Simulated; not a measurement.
## Charge state 0 of Sn_Ba in BaSnF6 (R-3)

One charge state (0) of a antisite in BaSnF6 (R-3), run in a cell of 64 host atoms with 1 Ba taken out and 1 Sn put in.

Main program and level: unnamed code; plane-wave PAW DFT, PBEsol and LDA; relaxation and single points of a defect supercell.

### Step 1. Set-up

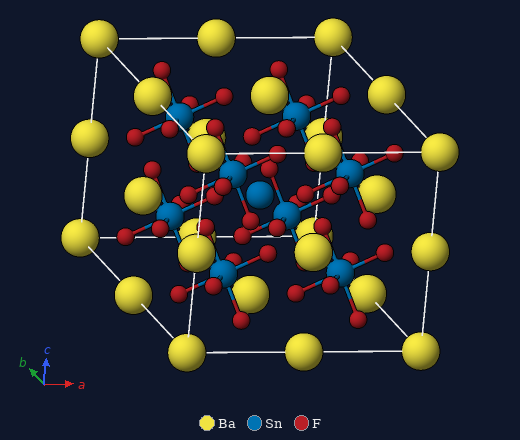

The cell as given, slightly off an axis (barium yellow, tin blue, fluorine red). Some periodic images of atoms are drawn too.

The cell holds 64 atoms: 7 Ba, 9 Sn and 48 F. Cell: a = 9.874 Å, b = 9.874 Å, c = 9.874 Å, α = 97.5°, β = 97.5°, γ = 97.5°. It derives from BaSnF6 (space group R-3). Nearest the centre at fractional (0.500, 0.500, 0.500): Sn57 at 0.00 Å, F28 at 2.79 Å, F21 at 2.79 Å, F15 at 2.79 Å, F48 at 2.79 Å, F51 at 2.79 Å, F38 at 2.79 Å, F59 at 2.90 Å.

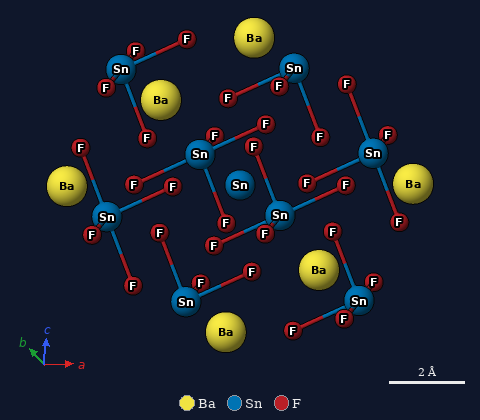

The atoms within 5 Å of the centre.

Structure file:

```xyz
64
Lattice="7.4210 4.2845 4.9054 -7.4210 4.2845 4.9054 0.0000 -8.5691 4.9054" Properties=species:S:1:pos:R:3 pbc="T T T"
Ba    0.0000    0.0000    0.0000
Sn    0.0000    0.0000    3.6791
F     0.3280   -1.5173    2.4463
F     1.1500    1.0427    2.4463
F     1.4780   -0.4746    4.9118
F    -1.1500   -1.0427    4.9118
F    -0.3280    1.5173    4.9118
F    -1.4780    0.4746    2.4463
Ba    0.0000   -4.2845    2.4527
Sn    0.0000   -4.2845    6.1318
F     0.3280   -5.8018    4.8990
F     1.1500   -3.2418    4.8990
F     1.4780   -4.7591    7.3646
F    -1.1500   -5.3272    7.3646
F    -0.3280   -2.7673    7.3646
F    -1.4780   -3.8100    4.8990
Ba   -3.7105    2.1423    2.4527
Sn   -3.7105    2.1423    6.1318
F    -3.3825    0.6250    4.8990
F    -2.5605    3.1850    4.8990
F    -2.2325    1.6677    7.3646
F    -4.8605    1.0996    7.3646
F    -4.0385    3.6596    7.3646
F    -5.1885    2.6168    4.8990
Ba   -3.7105   -2.1423    4.9054
Sn   -3.7105   -2.1423    8.5845
F    -3.3825   -3.6596    7.3518
F    -2.5605   -1.0996    7.3518
F    -2.2325   -2.6168    9.8173
F    -4.8605   -3.1850    9.8173
F    -4.0385   -0.6250    9.8173
F    -5.1885   -1.6677    7.3518
Ba    3.7105    2.1423    2.4527
Sn    3.7105    2.1423    6.1318
F     4.0385    0.6250    4.8990
F     4.8605    3.1850    4.8990
F     5.1885    1.6677    7.3646
F     2.5605    1.0996    7.3646
F     3.3825    3.6596    7.3646
F     2.2325    2.6168    4.8990
Ba    3.7105   -2.1423    4.9054
Sn    3.7105   -2.1423    8.5845
F     4.0385   -3.6596    7.3518
F     4.8605   -1.0996    7.3518
F     5.1885   -2.6168    9.8173
F     2.5605   -3.1850    9.8173
F     3.3825   -0.6250    9.8173
F     2.2325   -1.6677    7.3518
Ba    0.0000    4.2845    4.9054
Sn    0.0000    4.2845    8.5845
F     0.3280    2.7673    7.3518
F     1.1500    5.3272    7.3518
F     1.4780    3.8100    9.8173
F    -1.1500    3.2418    9.8173
F    -0.3280    5.8018    9.8173
F    -1.4780    4.7591    7.3518
Sn    0.0000    0.0000    7.3582
Sn    0.0000    0.0000   11.0372
F     0.3280   -1.5173    9.8045
F     1.1500    1.0427    9.8045
F     1.4780   -0.4746   12.2700
F    -1.1500   -1.0427   12.2700
F    -0.3280    1.5173   12.2700
F    -1.4780    0.4746    9.8045
```

Known beforehand: the electronic dielectric constant, (2.44, 2.44, 2.55), and the static one, (10.54, 10.54, 10.08), from a response run on this crystal (DFPT, PBEsol) at that run's own cell.

The cell's shortest repeat is 9.9 Å.

### Step 2. Geometry, PBEsol

Each atom starts 0.05 Å or so off its site in a random direction: a symmetric start keeps its symmetry, and would miss off-centre moves and Jahn–Teller distortions. Forces are taken at one point at (¼, ¼, ¼).

q0.relax/input.yaml reads:

```yaml
crystal:
  lattice:
    - [3.71051528, 2.14226698, 2.45272063]
    - [-3.71051528, 2.14226698, 2.45272063]
    - [0.0, -4.28453401, 2.45272058]
  atoms:
    - { symbol: Ba, position: [0.0, 0.0, 0.0] }
    - { symbol: Sn, position: [0.5, 0.5, 0.5] }
    - { symbol: F, position: [0.25862019, 0.17021854, 0.56854978] }
    - { symbol: F, position: [0.56854978, 0.25862019, 0.17021854] }
    - { symbol: F, position: [0.82978146, 0.43145022, 0.74137981] }
    - { symbol: F, position: [0.43145022, 0.74137981, 0.82978146] }
    - { symbol: F, position: [0.74137981, 0.82978146, 0.43145022] }
    - { symbol: F, position: [0.17021854, 0.56854978, 0.25862019] }
  supercell: [2, 2, 2]
  defects: [{ substitution: { at: 56, symbol: Sn } }]
basis:
  ecutwfc: 420
  xc_grid: 2
hamiltonian:
  xc: pbesol
kpoints:
  mp_grid: { grid: [1, 1, 1], shift: [0.25, 0.25, 0.25] }
scf:
  occupations: { method: fixed }
  max_iter: 60
output:
  forces: true
  charged_corrections:
    epsilon: [2.44, 2.44, 2.55]
    static_epsilon: [10.54, 10.54, 10.08]
relax:
  f_tol: 0.02
  max_steps: 80
  random_displacement: { amplitude: 0.05, seed: 9209 }
checkpoint:
  write: "../q0.relax.run"
  compress: false
  write_wavefunctions: true
  write_every: 100000
```

Started as:

```bash
$ dft run input.yaml --threads 4 --pin off --max-ram 7536MiB --backend cpu --events-out ev --progress --plain --runs-dir out
```

Numbers of over 12 decimals in the logs are rounded to 6 here.

The program printed:

```text
[... repeated set-up lines and file paths are left out, and long positions are rounded to six places ...]
Engine: dft, aarch64-unknown-linux-gnu
Pseudopotentials: kind: paw
Pseudopotential: Ba, paw, valence charge 10, recommended cutoff 420 eV (normal), Ba.paw
Pseudopotential: Sn, paw, valence charge 14, recommended cutoff 420 eV (normal), Sn.paw
Pseudopotential: F, paw, valence charge 7, recommended cutoff 420 eV (normal), F.paw
Functional definition: PBEsol
  exchange = pbesol_x
  correlation = pbesol_c
Crystal: 64 atoms, lattice volume = 935.830 Å³
Basis set: ecut = 420 eV, 18341 PW (Γ), exchange–correlation on 144×144×144 points (8 copies of the dense FFT grid, shifted against one another)
Bands: 330, of which v1, the nominal top of the filled ones, is band 266 counted from 1 (265 counted from 0)
Symmetry: 1 space group operations
k-points: 1
Non-local potential: Ba, projectors of the file, l = 0: 3, l = 1: 2, l = 2: 2, l = 3: 2
Non-local potential: Sn, projectors of the file, l = 0: 2, l = 1: 2, l = 2: 2, l = 3: 2
Non-local potential: F, projectors of the file, l = 0: 2, l = 1: 2, l = 2: 1
PAW form: soft (Blöchl's): semilocal exchange-correlation on the pseudo side does not see the compensation charge
PAW frozen core: Ba, regenerated for the run's functional, and the local potential with it (the file was generated under x = pbe(κ = 0.804, μ = 0.219515), c = pbe(β = 0.066725))
PAW frozen core: Sn, regenerated for the run's functional, and the local potential with it (the file was generated under x = pbe(κ = 0.804, μ = 0.219515), c = pbe(β = 0.066725))
PAW frozen core: F, regenerated for the run's functional, and the local potential with it (the file was generated under x = pbe(κ = 0.804, μ = 0.219515), c = pbe(β = 0.066725))
PAW one-centre angular grid: Ba, 194 points (default); XC on 64 Gauss nodes
PAW one-centre angular grid: Sn, 590 points (default); XC on 64 Gauss nodes
PAW one-centre angular grid: F, 110 points (default); XC on 64 Gauss nodes
Initial density: superposition of atomic densities (neutral atoms: chi_scale 0, normalization atom), corrected by the library's trained network
Initial wavefunctions: pseudopotential atomic-orbital guess
Functional: x = pbesol(κ = 0.804, μ = 0.123457), c = pbesol(β = 0.046)
SCF iter   1: F=—  HF=-133064.594505 eV  |F-HF|=—  |Δ(HF+E_count)|=         —  Δρ=1.46e-2  dr2=1.30e0  ethr=1.77e-3  ⟨swp⟩=4.0  Hψ=1170  notcnv=0  defer=61
preconditioner: auto → Resta (q_TF=auto, 2.483 Å⁻¹)  ε∞=3.3  [insulator: Δε(μ)=4.991 eV  Ē_g=18.368 eV  n_scr=230 (ndim 8)  ℏωp=28.0 eV  f_vac=0.066  ε∞_Penn≈3.3]
SCF iter   2: F=—  HF=-133064.231074 eV  |F-HF|=—  |Δ(HF+E_count)|=   3.63e-1  Δρ=2.72e-3  dr2=2.72e-2  ethr=2.44e-4  ⟨swp⟩=3.0  Hψ=569  notcnv=0  defer=61
SCF iter   3: F=—  HF=-133064.226425 eV  |F-HF|=—  |Δ(HF+E_count)|=   4.65e-3  Δρ=8.90e-4  dr2=5.87e-3  ethr=5.11e-6  ⟨swp⟩=2.0  Hψ=504  notcnv=0  defer=62
SCF iter   4: F=—  HF=-133064.228170 eV  |F-HF|=—  |Δ(HF+E_count)|=   1.75e-3  Δρ=2.90e-4  dr2=6.22e-4  ethr=1.10e-6  ⟨swp⟩=2.0  Hψ=480  notcnv=0  defer=62
SCF iter   5: F=—  HF=-133064.228311 eV  |F-HF|=—  |Δ(HF+E_count)|=   1.41e-4  Δρ=1.40e-4  dr2=1.20e-4  ethr=1.17e-7  ⟨swp⟩=2.0  Hψ=589  notcnv=0  defer=62
SCF iter   6: F=-133064.228323 eV  HF=-133064.228318 eV  |F-HF|=5.36e-6  |Δ(HF+E_count)|=   6.69e-6  Δρ=2.50e-5  dr2=4.51e-6  ethr=1.88e-9  ⟨swp⟩=3.0  Hψ=1397  notcnv=0
SCF 1 converged in 6 iterations: F = -133064.228323 eV  dr2 = 4.51e-6
  greatest PAW one-centre occupation: 0.998 electrons in one spin orbital (limit 2), on the Sn atom at site 17 (counted from 0), in its partial waves of l = 2
relax step   1: F+E_penalty+E_count = -133064.22832299 eV  Δ(F+E_penalty+E_count) = +0.000e0 eV  max|allowed force component| = 1.985e0 eV/Å  Δτ_max = 0.0000 Å  (6 SCF iters, dr2 threshold 1.00e-5 eV, accepted)
[... the SCF cycles and remarks between the steps are left out from here to the last step ...]
relax step   2: F+E_penalty+E_count = -133064.69586001 eV  Δ(F+E_penalty+E_count) = -4.675e-1 eV  max|allowed force component| = 7.767e-1 eV/Å  Δτ_max = 0.1948 Å  (7 SCF iters, dr2 threshold 1.00e-4 eV, accepted)
relax step   3: F+E_penalty+E_count = -133064.96393805 eV  Δ(F+E_penalty+E_count) = -2.681e-1 eV  max|allowed force component| = 3.792e-1 eV/Å  Δτ_max = 0.2000 Å  (6 SCF iters, dr2 threshold 3.77e-5 eV, accepted)
relax step   4: F+E_penalty+E_count = -133065.11763333 eV  Δ(F+E_penalty+E_count) = -1.537e-1 eV  max|allowed force component| = 2.154e-1 eV/Å  Δτ_max = 0.2000 Å  (7 SCF iters, dr2 threshold 2.20e-5 eV, accepted)
relax step   5: F+E_penalty+E_count = -133065.13646796 eV  Δ(F+E_penalty+E_count) = -1.883e-2 eV  max|allowed force component| = 2.266e-1 eV/Å  Δτ_max = 0.2000 Å  (7 SCF iters, dr2 threshold 1.11e-5 eV, accepted)
relax step   6: F+E_penalty+E_count = -133065.17625439 eV  Δ(F+E_penalty+E_count) = -3.979e-2 eV  max|allowed force component| = 7.517e-2 eV/Å  Δτ_max = 0.0962 Å  (6 SCF iters, dr2 threshold 1.66e-5 eV, accepted)
relax step   7: F+E_penalty+E_count = -133065.18120674 eV  Δ(F+E_penalty+E_count) = -4.952e-3 eV  max|allowed force component| = 5.233e-2 eV/Å  Δτ_max = 0.0320 Å  (7 SCF iters, dr2 threshold 6.22e-7 eV, accepted)
SCF iter   1: F=—  HF=-133065.182721 eV  |F-HF|=—  |Δ(HF+E_count)|=         —  Δρ=1.03e-3  dr2=4.33e-3  ethr=7.80e-6  ⟨swp⟩=5.0  Hψ=723  notcnv=0  defer=62
SCF iter   2: F=—  HF=-133065.181509 eV  |F-HF|=—  |Δ(HF+E_count)|=   1.21e-3  Δρ=4.46e-4  dr2=6.85e-4  ethr=8.13e-7  ⟨swp⟩=2.0  Hψ=603  notcnv=0  defer=61
SCF iter   3: F=—  HF=-133065.181376 eV  |F-HF|=—  |Δ(HF+E_count)|=   1.33e-4  Δρ=1.03e-4  dr2=5.71e-5  ethr=1.29e-7  ⟨swp⟩=2.0  Hψ=524  notcnv=0  defer=56
SCF iter   4: F=—  HF=-133065.181794 eV  |F-HF|=—  |Δ(HF+E_count)|=   4.18e-4  Δρ=4.58e-5  dr2=1.28e-5  ethr=1.07e-8  ⟨swp⟩=2.0  Hψ=527  notcnv=0  defer=56
SCF iter   5: F=—  HF=-133065.181793 eV  |F-HF|=—  |Δ(HF+E_count)|=   7.97e-7  Δρ=9.61e-6  dr2=1.12e-6  ethr=2.41e-9  ⟨swp⟩=2.0  Hψ=520  notcnv=0  defer=56
SCF iter   6: F=—  HF=-133065.181793 eV  |F-HF|=—  |Δ(HF+E_count)|=   1.75e-7  Δρ=4.54e-6  dr2=1.38e-7  ethr=2.10e-10  ⟨swp⟩=2.0  Hψ=520  notcnv=0  defer=56
SCF iter   7: F=-133065.181793 eV  HF=-133065.181793 eV  |F-HF|=6.87e-9  |Δ(HF+E_count)|=   2.85e-8  Δρ=2.40e-6  dr2=3.40e-8  ethr=1.88e-11  ⟨swp⟩=4.0  Hψ=1011  notcnv=0
SCF 8 converged in 7 iterations: F = -133065.181793 eV  dr2 = 3.40e-8
relax step   8: F+E_penalty+E_count = -133065.18179296 eV  Δ(F+E_penalty+E_count) = -5.862e-4 eV  max|allowed force component| = 1.018e-2 eV/Å  Δτ_max = 0.0189 Å  (7 SCF iters, accepted)
NSCF: frozen V_eff on 1 k-points
the band table was solved once a step of the walk had ended and its energy, with any forces and stress, was formed, with the checks that follow a solve (1472 applications of the Hamiltonian). They found nothing against the state; [...]
SCF converged after 7 iterations
Free energy (F): -133065.181793 eV
Harris-Foulkes:  -133065.181793 eV  (|F-HF|=6.87e-9)
Internal energy: -133065.181793 eV  (E = F + TS)
E sigma→0 (E₀):  -133065.181793 eV
Fermi energy:    4.088954 eV
--- Per-component energies (eV) ---
  E_band       = -2948.775050
  E_kinetic    = 12765.342899
  E_local      = -40930.937051  (includes V_loc(G=0)·N_el)
  E_nonlocal   = 3698.969497
  E_hartree    = 17466.675687
  E_xc         = -8323.719223
  E_vxc        = -6654.625568  (∫ρ·V_xc dr)
  E_paw        = -81961.769565  (= ΣΔE_a)
  E_vpaw       = -6760.976205  (= ΣTr[D̂ρ^β])
  E_aug_tail   = 0.097237  (compensation charges beyond the density's cutoff)
  E_ewald      = -35785.502111
  E_core_change = 5.660836  (= ΣΔE_core)
  E_smearing   = -0.000000  (= −TS)
  E_closure    = 0.000000  (closes the sum)
  Σ components = -133065.181793   (vs F -133065.181793, Δ=0.00e0)
--- Forces (eV/Å), atoms counted from 1 ---
  atom   1  Ba     0.00017674    -0.00322175    -0.00288321
  atom   2  Sn    -0.00239350     0.00192396    -0.00801097
  [... 12 atoms left out ...]
  atom  15  F     -0.00092050    -0.00148731     0.00191186
  [... 5 atoms left out ...]
  atom  21  F      0.00187751    -0.00176726    -0.00150222
  [... 6 atoms left out ...]
  atom  28  F      0.00211715     0.00094753    -0.00341547
  [... 9 atoms left out ...]
  atom  38  F     -0.00102544    -0.00201836    -0.00136813
  [... 9 atoms left out ...]
  atom  48  F     -0.00436753     0.00521217    -0.00161403
  [... 2 atoms left out ...]
  atom  51  F      0.00103391    -0.00172560    -0.00282561
  [... 5 atoms left out ...]
  atom  57  Sn     0.00477165    -0.00145435     0.00844663
  [... 1 atom left out ...]
  atom  59  F      0.00175892    -0.00248748    -0.00951505
  atom  60  F      0.00078647    -0.00166490    -0.00137840
  [... 3 atoms left out ...]
  atom  64  F     -0.00469864     0.00000525    -0.00541597
  max |Σ_I F_I| component: 6.28e-5 eV/Å
--- Band table (eV) ---
  k-point 0: bands = ["-19.7588", "-19.7316", "-19.7242", "-19.7137", [... 322 left out ...] "14.9419", "14.9714", "14.9992", "15.0800"]
--- Relaxed structure (8 steps of the walk, 8 accepted, 0 SCFs on fresh bases) ---
  F+E_penalty+E_count = -133065.18179296 eV   max|allowed force component| = 1.018e-2 eV/Å
  atoms:
    - { symbol: Ba, position: [0.000744, -0.003155, 0.001257] }
    - { symbol: Sn, position: [0.250015, 0.257345, 0.250180] }
    [... 12 atoms left out ...]
    - { symbol: F, position: [0.372268, 0.407597, 0.695581] }
    [... 5 atoms left out ...]
    - { symbol: F, position: [0.417487, 0.723747, 0.368097] }
    [... 6 atoms left out ...]
    - { symbol: F, position: [0.278736, 0.630289, 0.583142] }
    [... 9 atoms left out ...]
    - { symbol: F, position: [0.704516, 0.368297, 0.418343] }
    [... 9 atoms left out ...]
    - { symbol: F, position: [0.586589, 0.288545, 0.632303] }
    [... 2 atoms left out ...]
    - { symbol: F, position: [0.630996, 0.581734, 0.276339] }
    [... 5 atoms left out ...]
    - { symbol: Sn, position: [0.513827, 0.457272, 0.523269] }
    [... 1 atom left out ...]
    - { symbol: F, position: [0.625967, 0.577090, 0.770817] }
    - { symbol: F, position: [0.787253, 0.628595, 0.582218] }
    [... 3 atoms left out ...]
    - { symbol: F, position: [0.587241, 0.794219, 0.632570] }
```

The job ended after 2.1 min (4 threads of Arm Neoverse V1, shared host; peak memory 2 GiB).

The steps of the relaxation:

| step | energy less that of the first step (eV) | largest force component (eV/Å) |
| --- | --- | --- |
| 1 | 0.0000 | 1.9846 |
| 2 | -0.4675 | 0.7767 |
| 3 | -0.7356 | 0.3792 |
| 4 | -0.8893 | 0.2154 |
| 5 | -0.9081 | 0.2266 |
| 6 | -0.9479 | 0.0752 |
| 7 | -0.9529 | 0.0523 |
| 8 | -0.9535 | 0.0102 |

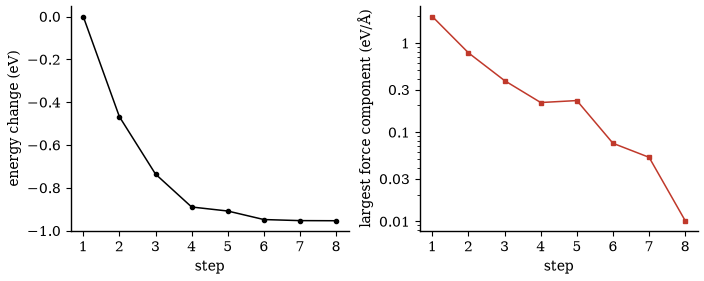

Energy and largest force along the relaxation.

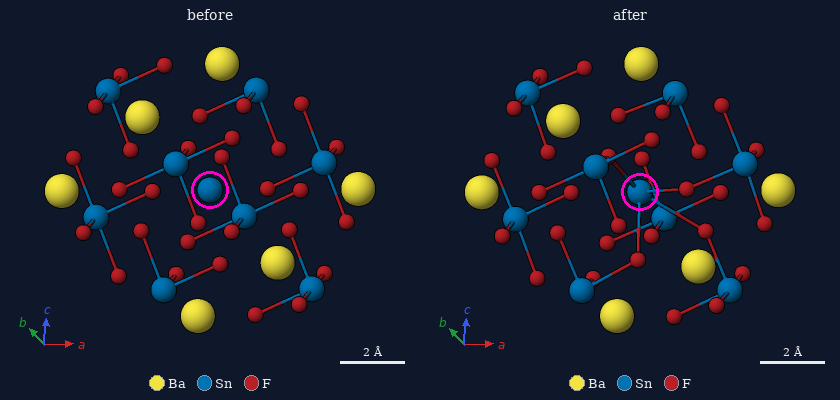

Before and after: the atoms that start within 5 Å of the centre. Sn57, which moves most, is ringed if it is among them.

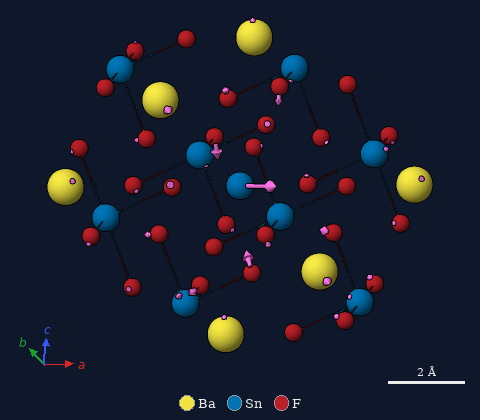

Displacements in the relaxation from the typed sites near the centre, exaggerated, the mean shift taken out; the longest in the cell stands for 0.53 Å.

The atoms that moved most (Å, from the sites as typed, ahead of the random displacement, the mean shift of all atoms taken out):

| atom | dx | dy | dz | length |
| --- | --- | --- | --- | --- |
| Sn57 | 0.415 | -0.326 | -0.026 | 0.529 |
| F5 | -0.132 | 0.005 | 0.180 | 0.224 |
| F15 | 0.062 | 0.145 | -0.125 | 0.201 |
| F59 | 0.030 | 0.064 | -0.120 | 0.139 |
| F38 | -0.070 | -0.091 | -0.048 | 0.124 |
| F7 | -0.065 | 0.076 | -0.064 | 0.119 |
| F14 | -0.001 | 0.117 | 0.022 | 0.119 |
| Ba41 | 0.085 | -0.050 | -0.065 | 0.118 |

The largest force component ends at 0.0102 eV/Å, within the tolerance of 0.02 eV/Å. The energy fell by 0.95 eV, counted from the randomly displaced start.

Neighbours of Sn57 at the end:

| atom | distance (Å) |
| --- | --- |
| F48 | 2.242 |
| F15 | 2.397 |
| F5 | 2.430 |
| F38 | 2.468 |
| F59 | 2.609 |
| F60 | 2.939 |
| F6 | 3.047 |
| F28 | 3.127 |
| F51 | 3.152 |

[end of part 1 of 2]

[Logs are printed without paths, hosts, clocks, repeated set-up lines and the standing remarks that a program may print on its own settings, such as how far it seeks lower states.]

[Hosts, paths, dates, database ids (printed as entryN), source tags and the programs' standing remarks are cut or masked in the printed files.]

[A defect's name tells the site on which it was built; relaxed atoms can leave that site.]

[For some hosts the program warned that the k-mesh of the response run may be too coarse for force constants and the static dielectric constant; such warnings are not shown here.]
